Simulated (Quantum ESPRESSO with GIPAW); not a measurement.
# Reading a static ¹¹⁹Sn powder pattern: SnS₂

SnS₂, hexagonal, space group P6₃mc (No. 186). The magnetic shielding tensors come from a GIPAW calculation (PBEsol, Quantum ESPRESSO), after the atoms had been relaxed in the given cell. The plot shows what the Sn site would give in a powder that doesn't spin, from the shielding tensor alone; couplings to other nuclei are left out, and 3.0 ppm of broadening is added. No reference line is used, so all values count from the isotropic shift.

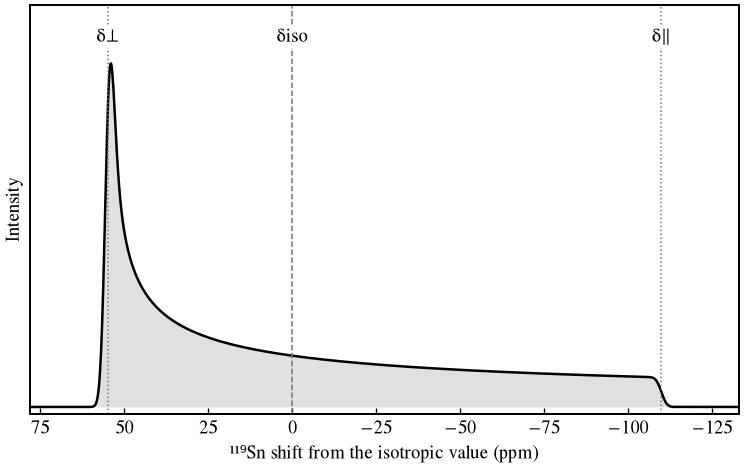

Each Sn atom has six S at 2.58 Å. Two of the three principal shifts coincide, so the pattern has one high edge at δ⊥ = 55.0 ppm, where the field lies across the unique axis, and runs out at δ∥ = −109.9 ppm, where it lies along it. Far more crystallites have the axis across the field than along it, which is why the edge at δ⊥ is the high one. The span is 164.9 ppm. Fast spinning at the magic angle would gather all this into one line at zero, the mean of the three. Spin–orbit coupling, which Sn would call for, is left out. SnS₂ normally takes another structure (P3̄m1).

Measured cost of this study's runs, whether or not they are used above (PBEsol, SnS2, 6 atoms, k-mesh 14×14×4, cutoff 55 Ry), all on 4 MPI ranks of Arm Neoverse V1, shared host:

| program | run | wall time |
| --- | --- | --- |
| Quantum ESPRESSO's pw.x | SCF | 2 min |
| Quantum ESPRESSO's gipaw.x | NMR shieldings | 35 min |

Each time is that of one step. Some steps read the files of earlier runs, which need not all be listed here.

[This study's Quantum ESPRESSO runs used a patched development version (8.0dev).]
